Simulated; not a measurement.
# Magnons of VS₂

VS₂ in the trigonal space group P3̄m1, with a = 3.270 Å and c = 5.933 Å. Magnons computed with PBE with a Hubbard term in FLEUR, from exchange couplings between the atomic moments.

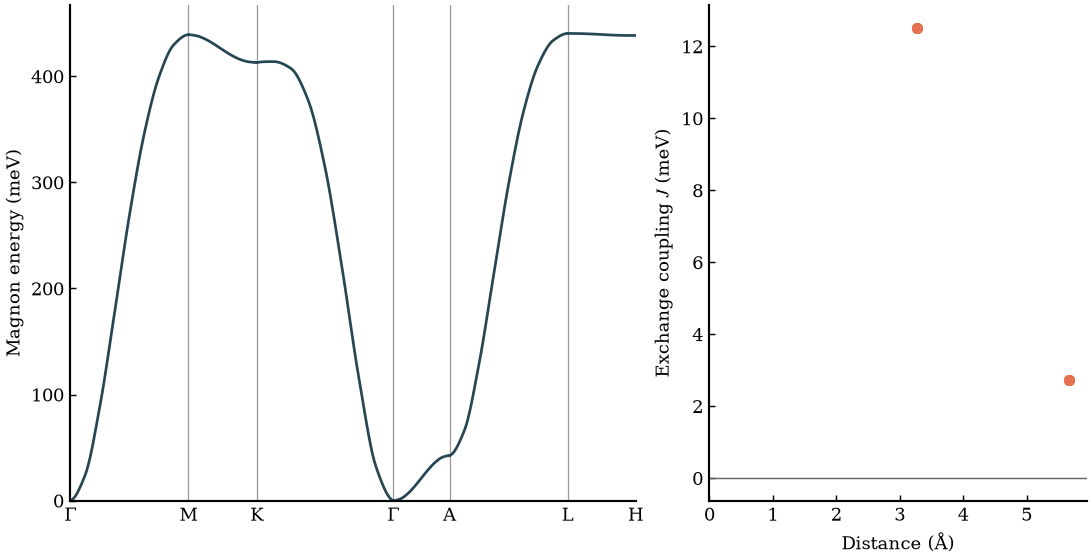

The order computed is ferromagnetic, with moments of 1.41 μB on V. The one branch reaches up to 440.4 meV, at L. From Γ towards M the energy starts as the square of the wavevector, as it should in a ferromagnet. The right-hand panel shows the strongest couplings. The largest, 12.5 meV between V atoms 3.27 Å apart, favours parallel moments. Energies are minus the sum of J e·e′ over all pairs, each counted twice, with unit vectors e. The calculation is adiabatic: no gap from magnetic anisotropy, and no damping, which in a metal can wash out the upper branches.

Wall times in the study that this comes from, which may hold more runs than are used here (FLEUR, VS2, 3 atoms), all on 4 MPI ranks of Intel Xeon Platinum 8259CL at 2.50GHz (Skylake/Cascade Lake), shared host:

| run | level | k-mesh | q-mesh | wall time |
| --- | --- | --- | --- | --- |
| SCF | PBE+U, LAPW, spin-polarised | 6×6×6 | – | 8.1 min |
| force theorem on a stored density | PBE+U, LAPW, spin-orbit | 11×11×5 | – | 2.5 min |
| force theorem on a stored density | PBE+U, LAPW | 8×8×4 | 4×4×2 | 9.4 min |

Each time is that of one step. Some steps read the files of earlier runs, which need not all be listed here.
